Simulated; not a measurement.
# Charge state +2 of H_P in BP (F-43m), part 2 of 2

How does the lattice of BP (F-43m) respond to H_P at charge +2, and which states lie at the filling edge? The model is a cell of 54 host atoms with 1 P taken out and 1 H put in.

Plane-wave PAW DFT, r2SCAN; relaxation and single points of a defect supercell at fixed charge in a uniform background.

So far: The structure; Relaxing the atoms, r2SCAN.

## 2. Relaxing the atoms, r2SCAN (continued)

Level of this step: plane-wave PAW DFT, r2SCAN; relaxation of all atoms of a defect supercell at fixed charge in a uniform background; PAW set soft_1.

Relaxation path:

```tsv
step	energy less that of the first step (eV)	largest force component (eV/Å)
1	0.0000	2.0480
2	-1.5512	0.8795
3	-1.9929	0.5037
4	-2.2390	0.9593
5	-2.6293	1.2523
6	-2.9176	0.6548
7	-2.9911	0.1710
8	-2.9801	0.2222
9	-3.0004	0.0249
10	-3.0006	0.0162
```

Relaxation step 8 was tried and not accepted.

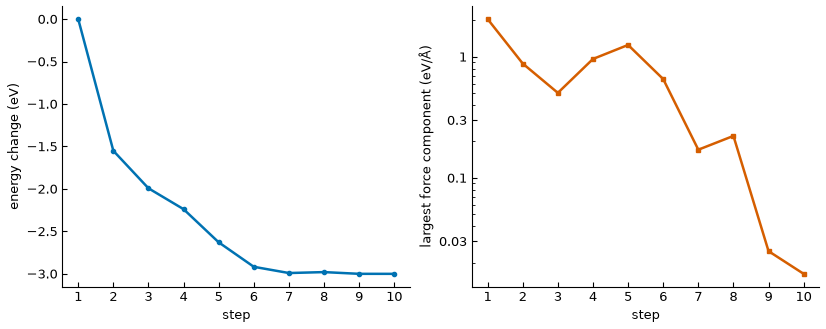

Energy and largest force along the relaxation.

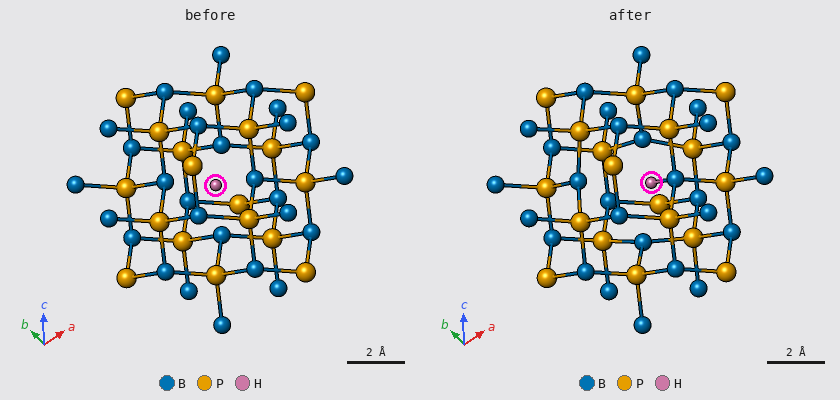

Before and after: the atoms that start within 5 Å of the centre. H10, which moves most, is ringed if it is among them.

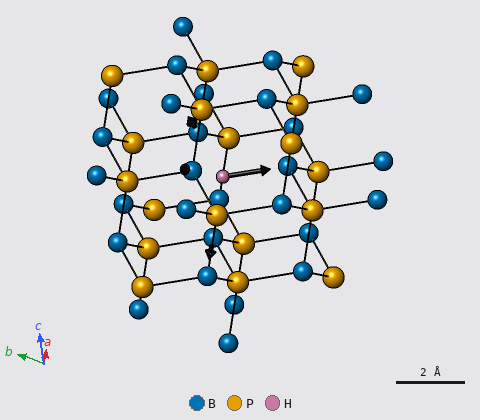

Displacements in the relaxation from the typed sites near the centre, exaggerated, the mean shift taken out; the longest in the cell stands for 0.75 Å.

The atoms that moved most (Å, from the sites as typed, ahead of the random displacement, the mean shift of all atoms taken out):

```tsv
atom	dx	dy	dz	length
H10	-0.438	0.430	-0.437	0.753
B35	0.172	0.157	0.172	0.289
B17	0.171	-0.169	-0.158	0.287
B33	-0.158	-0.169	0.170	0.287
P52	0.012	-0.006	0.026	0.029
P14	0.026	-0.006	0.012	0.029
P16	0.012	-0.017	0.013	0.025
B23	0.015	-0.007	0.015	0.023
```

The largest force component ends at 0.0162 eV/Å, within the tolerance of 0.02 eV/Å. The energy fell by 3.00 eV, counted from the randomly displaced start.

Neighbours of H10 at the end:

```tsv
atom	distance (Å)
B29	1.217
B33	2.601
B17	2.602
P4	2.606
B35	2.611
P22	2.616
P6	2.617
P8	3.283
P46	3.284
P26	3.294
P48	3.295
P28	3.296
P12	3.297
```

Among the atoms that came to bonding distance: B29–H10 1.22 Å (from 1.96).

## 3. Single point on the relaxed structure

This run also reports how far each state near the gap is spread, and the spin density at the nuclei.

Contents of qp2_M2.point/input.yaml:

```yaml
crystal:
  checkpoint: "../qp2_M2.relax.run"
  host: checkpoint
total_charge: 2
basis:
  ecutwfc: 500
  xc_grid: 2
hamiltonian:
  xc: r2scan
  pseudopotentials: { kind: paw, paw: { folder: soft_1 } }
kpoints:
  mp_grid: { grid: [2, 2, 2], shift: [0.5, 0.5, 0.5] }
magnetization:
  spin_polarized: true
  initial_magnetization: 2
  spin_locking: { lock_magnetization: hard }
scf:
  occupations: { method: fixed }
  max_iter: 80
output:
  forces: true
  eigenvalues: true
  charged_corrections:
    epsilon: 9.31
    static_epsilon: 9.42
    defect_position: [0.25, 0.583333, 0.583333]
  eigenstates: { localisation: true }
  populations: true
  efg: {}
checkpoint:
  read: "../qp2_M2.relax.run"
  write: "../qp2_M2.point.run"
  compress: false
  write_wavefunctions: false
  write_every: 100000
```

On the command line:

```bash
$ dft run input.yaml --threads 4 --pin off --max-ram 7536MiB --backend cpu --events-out ev --progress --plain --runs-dir out
```

Numbers of over 12 decimals in the logs are rounded to 6 here.

What it wrote:

```text
[...]
crystal.checkpoint: the structure is that of <dir>, a `relax` run, at its step 10: its result, under r2scan at a charge of 2 e; 54 atoms read, 0 with a starting moment; crystal.structure_sha256 for this input is
[...]
Crystal: 54 atoms, lattice volume = 630.129 Å³
Basis set: ecut = 500 eV, 16049 PW (Γ), exchange–correlation on 144×144×144 points (8 copies of the dense FFT grid, shifted against one another)
Bands: 160, of which v1, the nominal top of the filled ones, is band 105 counted from 1 (104 counted from 0)
Symmetry: 1 space group operations
[...]
k-points: 4 of 8 (time reversal used)
[...]
Stability of the state it starts from, as read at its close in the collinear treatment: not read, because the mixer in use, unlike msr1, does not test its closes by its own steps (another_mixer); its run was given moments
Starting moments: Σ|m| = 2 μB on 54 of 54 sites; this step starts from the density that it was given
[...]
SCF iter   1: F=—  HF=-24020.207828 eV  |F-HF|=—  |Δ(HF+E_count)|=         —  Δρ=4.30e-7 (↑4.30e-7 ↓4.27e-7)  dr2=4.67e-9  dr2_τ=2.30e-11  dr2_m=2.53e-11  M=2.000 μB ∫|m|=2.166 μB  β_m=1.20  ethr=7.08e-12  ⟨swp⟩=3.6  Hψ=2996  notcnv=0
[...]
SCF iter   2: F=-24020.207828 eV  HF=-24020.207828 eV  |F-HF|=9.17e-10  |Δ(HF+E_count)|=  9.20e-10  Δρ=3.30e-7 (↑3.30e-7 ↓3.26e-7)  dr2=2.86e-9  dr2_τ=1.29e-11  dr2_m=6.94e-12  M=2.000 μB ∫|m|=2.166 μB  ethr=2.23e-12  ⟨swp⟩=2.0  Hψ=1959  notcnv=0
SCF 1 converged in 2 iterations: F = -24020.207828 eV  dr2 = 2.86e-9
[...]
this state was not tested for a lower state beside it, because the mixer in use, unlike msr1, does not test its closes by its own steps (another_mixer; see scf.mixing.algorithm and scf.lower_state_search)
SCF converged after 2 iterations
Magnetization: 2.0000 μB (106.0000 up, 104.0000 down)
Absolute magnetization: 2.1693 μB (∫|ρ↑−ρ↓|, with the PAW one-centre terms)
[...]
Per-site moments (μB) at R_I (Å): [(0.013958, 0.805846), (0.00737585, 0.806399), (0.015855, 0.804271), [... 51 left out ...]
Free energy (F): -24020.207828 eV
[...]
Internal energy: -24020.207828 eV  (E = F + TS)
E sigma→0 (E₀):  -24020.207828 eV
Fermi energy:    8.724286 (↑ 9.015590, ↓ 8.432982) eV
[...]
--- Forces (eV/Å), atoms counted from 1 ---
  atom   1  B     -0.00116969    -0.00064202     0.00130376
  atom   2  P      0.00043749    -0.00127755    -0.00122537
  [... 1 atom left out ...]
  atom   4  P     -0.00090000     0.00172909    -0.00437194
  [... 1 atom left out ...]
  atom   6  P     -0.00141682     0.00116946    -0.00375170
  [... 1 atom left out ...]
  atom   8  P     -0.00290765    -0.00244410    -0.00331998
  [... 1 atom left out ...]
  atom  10  H      0.01039759    -0.01493473     0.00904311
  [... 6 atoms left out ...]
  atom  17  B      0.00115826    -0.00233074     0.00049335
  [... 4 atoms left out ...]
  atom  22  P     -0.00037914     0.00158696    -0.00073773
  [... 6 atoms left out ...]
  atom  29  B     -0.01170392     0.01611571    -0.00945731
  [... 3 atoms left out ...]
  atom  33  B      0.00128151    -0.00157029     0.00317844
  [... 1 atom left out ...]
  atom  35  B      0.00127291    -0.00319892     0.00294678
  [... 10 atoms left out ...]
  atom  46  P     -0.00121090    -0.00015633    -0.00343045
  [... 8 atoms left out ...]
  max |Σ_I F_I| component: 4.56e-3 eV/Å
--- PAW observables at the nuclei: V_zz in 10²¹ V/m², potentials from the cell's mean, atoms counted from 1 ---
  [... 6 lines on atoms farther from the defect left out ...]
  atom   4  P  V_zz =    -1.499118   η = 0.4589   by run symmetry: allowed
            electrostatic potential = -1494.844786 V   contact ρ = 16084.137702 e/Å³   contact ρ_s (e/Å³): all electrons +0.086695, valence +0.081703
  [... 2 lines on atoms farther from the defect left out ...]
  atom   6  P  V_zz =    -0.908469   η = 0.8554   by run symmetry: allowed
[...]
atom   8  P  V_zz =    +1.289728   η = 0.3090   by run symmetry: allowed
[...]
atom  10  H  V_zz =    +1.792108   η = 0.0001   by run symmetry: allowed
[...]
atom  17  B  V_zz =    +2.767393   η = 0.0208   by run symmetry: allowed
[...]
atom  22  P  V_zz =    -0.900954   η = 0.8513   by run symmetry: allowed
[...]
atom  29  B  V_zz =    -0.732029   η = 0.2390   by run symmetry: allowed
[...]
atom  33  B  V_zz =    +2.767792   η = 0.0212   by run symmetry: allowed
[...]
atom  35  B  V_zz =    +2.685694   η = 0.0372   by run symmetry: allowed
[...]
atom  46  P  V_zz =    +1.296476   η = 0.2994   by run symmetry: allowed
[...]
--- Charged-cell corrections in eV (Makov–Payne, q = +2.000 e, ε = 9.310 of the electrons, 9.420 with the ions) ---
[...]
E_corr1          = +1.042146  (monopole, q²α_M/2εL)
  F Makov-Payne    = n/a  (the rows are of the electrons' constant alone; dft place-levels tells what screens the charge)
[...]
--- Band table (eV; the first three rows and the last of 8) ---
[...]
[... further k-points left out ...]
--- Löwdin populations: 54 sites ---
  site symbol       q [e]    m [muB]
     0      B      3.6037     0.0219
     1      P      4.2678     0.0097
  [... 1 atom left out ...]
     3      P      4.2543     0.0189
  [... 1 atom left out ...]
     5      P      4.2551     0.0182
  [... 1 atom left out ...]
     7      P      4.2562    -0.0085
  [... 1 atom left out ...]
     9      H      0.9348    -0.0019
  [... 6 atoms left out ...]
    16      B      3.3835     0.3111
  [... 4 atoms left out ...]
    21      P      4.2551     0.0181
  [... 6 atoms left out ...]
    28      B      3.6100     0.0648
  [... 3 atoms left out ...]
    32      B      3.3834     0.3104
  [... 1 atom left out ...]
    34      B      3.3928     0.3251
  [... 10 atoms left out ...]
    45      P      4.2562    -0.0085
  [... 8 atoms left out ...]
  spilling = 0.008463 (of n_electrons = 210.000000)
```

The job ended after 65 s (4 threads of Arm Neoverse V1, shared host; peak memory 2.9 GiB).

From eigenstates.tsv, first k-point; energies on the run's zero. The participation number counts the atoms that a state is spread over, of 54; bands count from 0.

```tsv
spin	band	energy (eV)	occupation	participation	largest share on	share
down	98	7.276	1.00	37.6	P2	0.05
down	99	7.414	1.00	46.1	P22	0.03
down	100	7.605	1.00	48.1	B23	0.03
down	101	7.686	1.00	46.2	B7	0.03
down	102	7.688	1.00	46.6	B9	0.03
down	103	8.433	1.00	46.6	B13	0.03
down	104	8.530	0.00	46.1	B9	0.03
down	105	9.641	0.00	15.1	B35	0.17
down	106	10.505	0.00	14.5	B35	0.20
down	107	10.723	0.00	34.6	B17	0.09
down	108	10.868	0.00	51.6	P50	0.03
up	100	7.526	1.00	46.9	B15	0.04
up	101	7.589	1.00	45.3	B7	0.03
up	102	7.633	1.00	44.7	B9	0.04
up	103	8.279	1.00	42.7	B33	0.05
up	104	8.380	1.00	44.8	B9	0.04
up	105	9.016	1.00	16.5	B35	0.17
up	106	9.807	0.00	10.1	B35	0.26
up	107	10.168	0.00	9.3	B17	0.22
up	108	10.841	0.00	51.6	P36	0.03
up	109	10.863	0.00	50.4	B33	0.03
up	110	10.912	0.00	50.6	P30	0.03
```

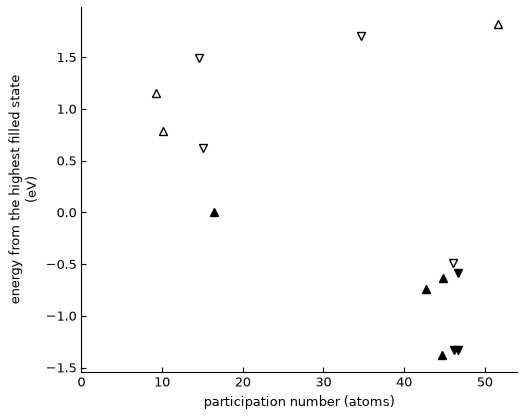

States next to the filling edge at the first k-point: energy against spread. Filled marks are occupied, open marks empty; triangles up and down are the spins.

Under r2SCAN at the first k-point of a 2×2×2 shifted mesh, the highest filled state is spin up, spread over 16 of 54 atoms, and the lowest empty one, 0.49 eV below it, is spin down, spread over 46 of 54 atoms.

Löwdin populations of the atoms near the centre, and their excess over far atoms of the same element, which can also hold differences between inequivalent host sites (the log counts sites from 0):

```tsv
atom	distance from the centre (Å)	electrons	excess
H10	0.75	0.935	-
B29	1.97	3.610	0.018
B33	2.25	3.383	-0.208
B17	2.25	3.383	-0.208
B35	2.26	3.393	-0.199
P4	3.18	4.254	-0.011
P22	3.19	4.255	-0.011
P6	3.19	4.255	-0.011
```

The largest moments in the atoms' spheres: B35 0.12, B17 0.11, B33 0.11, B27 0.02, B11 0.02, B9 0.02 μB.

Isotropic hyperfine couplings from the contact spin densities (Fermi contact term with core polarisation, no dipolar part), the largest:

```tsv
atom	isotope	distance from the centre (Å)	contact spin density (e/Å³)	A (MHz)
B17	11B	2.25	0.320	34.0
B33	11B	2.25	0.319	33.9
B35	11B	2.26	0.317	33.7
B29	11B	1.97	0.269	28.5
H10	1H	0.75	0.0708	23.5
B49	11B	4.94	0.164	17.5
B31	11B	4.95	0.160	17.0
B53	11B	4.95	0.160	17.0
P22	31P	3.19	0.100	13.5
P6	31P	3.19	0.100	13.4
```

From the caveats of place-levels on the r2SCAN run of this state at a 2×2×2 shifted mesh, each cut to its opening words:

- charge +2 (2 μB): it parts from the run at its places by a charge that spreads by about 2.1 Å along one vector (1.4 Å or more is wide), by its potential at epsilon 9.31, taken [...]
- charge +2 (2 μB): its alignment with the host at atomic sites is doubtful: the mean over the far sites moves by -0.0911 eV from their farther parts to their nearer, more than [...]
- charge +2 (2 μB): its moments are held at its close (magnetization.spin_locking), by a field of 0.380 eV a Bohr magneton, and its energy and levels are of the state that this [...]
- charge +2 (2 μB): filled levels lie above empty ones at the fixed electron count
- charge +2 (2 μB): flagged: stability check not made

## 4. What came out

```yaml
charge: +2
total_moment: 2.00 μB, locked in the input
energy_over_the_lowest_state_of_this_charge_uncorrected: 0.74 eV
energy_gained_in_the_first_finished_relaxation_of_this_state_as_set_up: 3.00 eV, from the randomly displaced start
largest_displacement_from_the_ideal_sites: 0.75 Å
neighbours_of_h10: B 1.22, B 2.60, B 2.60, P 2.61, B 2.61, P 2.62, P 2.62 Å
move_of_h10_off_its_site: 0.75 Å
highest_filled_state_at_the_first_k_point: spin up, spread over 16 of 54 atoms
lowest_empty_state_at_the_first_k_point: 0.49 eV below it, spin down, spread over 46 of 54 atoms
```

At charge +2 the cell relaxes by 3.00 eV from its start (a figure that depends in part on that start) in its first finished relaxation; after the last one (r2SCAN) atoms stand up to 0.75 Å from the ideal sites; at the first k-point the highest filled state is spread over 16 of 54 atoms and the lowest empty one lies 0.49 eV below it. place-levels (r2SCAN) holds charge +2 at 0 μB (lowest) and 2 μB (0.59 eV over the lowest), and puts (+3/+2) at 0.00 eV (with band filling) (no change of the lowest state) and (+2/+1) at -0.27 eV (with band filling) (no change of the lowest state) above the valence top, with a gap of 1.41 eV. Another run of this charge, with another spin or start, lies 0.74 eV lower under r2SCAN at a 2×2×2 shifted mesh, so this is not the ground state. The energy fell by 3.001 eV from the randomly displaced start; against the sites as typed, H10 ends farthest off, by 0.75 Å, once the mean shift is taken out. H10 ends 0.75 Å from where it was put, so the defect's name tells the start alone. Under r2SCAN the spin or a carrier reads as spread out; as far as it is, those hyperfine couplings shrink as the cell grows and aren't those of a centre alone. Keep in mind: r2SCAN makes the gap too small and tends to spread out bound carriers.

[Logs are printed without paths, hosts, clocks, repeated set-up lines and the standing remarks that a program may print on its own settings, such as how far it seeks lower states.]

[Hosts, paths, dates, database ids (printed as entryN), source tags and the programs' standing remarks are cut or masked in the printed files.]

[A defect's name tells the site on which it was built; relaxed atoms can leave that site.]

[For some hosts the program warned that the k-mesh of the response run may be too coarse for force constants and the static dielectric constant; such warnings are not shown here.]
